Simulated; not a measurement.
# Charge states of O_i in HfO₂

An O interstitial, placed in a void with 6 neighbours (O_i) in HfO₂ (P2₁/c), in a supercell of 96 atoms. The energies are r²SCAN results of an electronic-structure code. Formation energies are given under Hf-rich conditions. The solid line is the lowest formation energy, dotted lines continue each charge state, and the slope is the charge.

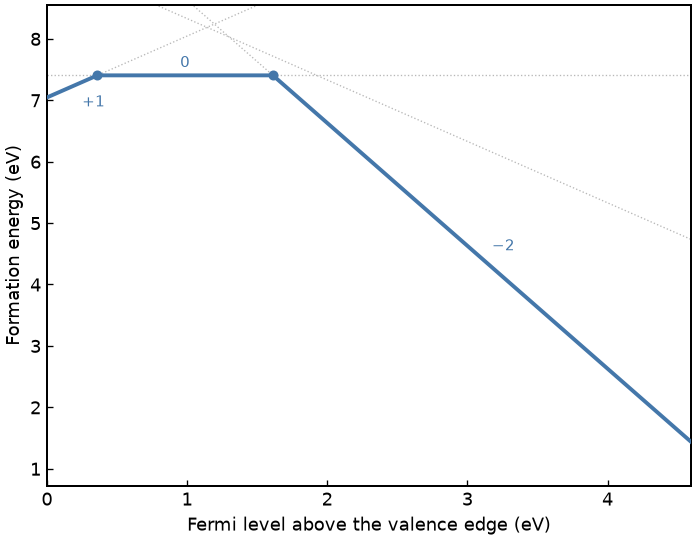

**Which charge state is the lowest with the Fermi level 3.7 eV above the valence edge, and what does the defect cost there?** −2, at 3.23 eV.

**Where is the level ε(+1/0)?** 0.36 eV above the valence edge, which is 4.24 eV below the conduction edge.

**Does it act as a donor or an acceptor when the Fermi level is in the middle of the gap?** As an acceptor: it is negatively charged.

Charge states from +1 to −2 were run. Only this site was run; in some charge states another one may be lower. Charged states carry corrections for the periodic images and the potential's zero, of up to 0.17 eV. The gap is 4.60 eV in r²SCAN, as a rule still less than the measured one. Compounds other than the host aren't considered in these limits.

Values given without a source come from calculations.

Wall times in the study that this comes from, which may hold more runs than are used here, on shared hosts:

| run | level | formula | atoms | charge | k-mesh | cutoff | hardware | runs | wall time |
| --- | --- | --- | --- | --- | --- | --- | --- | --- | --- |
| cell relaxation | r2SCAN | HfO2 | 12 | 0 | 6×6×6 | 500 eV | 1 × NVIDIA GB200 (shared by up to 2 runs) with 32 threads of Arm Neoverse V2 | 1 | 8.4 s |
| SCF | r2SCAN | HfO2 | 12 | 0 | 6×6×6 | 500 eV | 1 × NVIDIA GB200 (shared by up to 2 runs) with 32 threads of Arm Neoverse V2 | 1 | 1.8 s |
| SCF | r2SCAN | HfO2 | 96 | 0 | 1×1×1 | 500 eV | 1 × NVIDIA GB200 (shared by up to 2 runs) with 32 threads of Arm Neoverse V2 | 1 | 1.8 s |
| relaxation of atoms | r2SCAN | HfO2 | 96 | 0 | 1×1×1 | 500 eV | 1 × NVIDIA GB200 (shared by up to 2 runs) with 32 threads of Arm Neoverse V2 | 2 | 2.7 to 6.1 s each |
| relaxation of atoms | r2SCAN | Hf32O65 | 97 | -2 to 0 | 1×1×1 | 500 eV | 1 × NVIDIA GB200 (shared by up to 2 runs) with 32 threads of Arm Neoverse V2 | 2 | 14 to 31 s each |
| relaxation of atoms | r2SCAN, spin-polarised | Hf32O65 | 97 | -2 to +1 | 1×1×1 | 500 eV | 1 × NVIDIA GB200 (shared by up to 2 runs) with 32 threads of Arm Neoverse V2 | 4 | 16 to 35 s each |
| relaxation of atoms | r2SCAN | HfO2 | 24 | 0 | 1×2×2 | 500 eV | 1 × NVIDIA GB200 (shared by up to 2 runs) with 32 threads of Arm Neoverse V2 | 1 | 3.7 s |
| SCF and bands | r2SCAN | HfO2 | 12 | 0 | 6×6×6 | 500 eV | 1 × NVIDIA GB200 (shared by up to 2 runs) with 32 threads of Arm Neoverse V2 | 2 | 5.6 to 9.2 s each |
| SCF, from a saved state | r2SCAN | Hf32O65 | 97 | -2 to 0 | 2×2×2 | 500 eV | 1 × NVIDIA GB200 (shared by up to 2 runs) with 32 threads of Arm Neoverse V2 | 6 | 5.2 to 7.5 s each |
| SCF and fields at the nuclei, from a saved state | r2SCAN, spin-polarised | Hf32O65 | 97 | -2 to +1 | 2×2×2 | 500 eV | 1 × NVIDIA GB200 (shared by up to 2 runs) with 32 threads of Arm Neoverse V2 | 4 | 16 to 19 s each |
| SCF | r2SCAN | HfO2 | 24 | 0 | 2×4×4 | 500 eV | 1 × NVIDIA GB200 (shared by up to 2 runs) with 32 threads of Arm Neoverse V2 | 1 | 2.4 s |
| place-levels (post-processing) | r2SCAN | Hf32O65 | 97 | 0 | – | – | 32 threads of Arm Neoverse V2 | 1 | 0.66 s |

Each time is that of one step. Some steps read the files of earlier runs, which need not all be listed here.
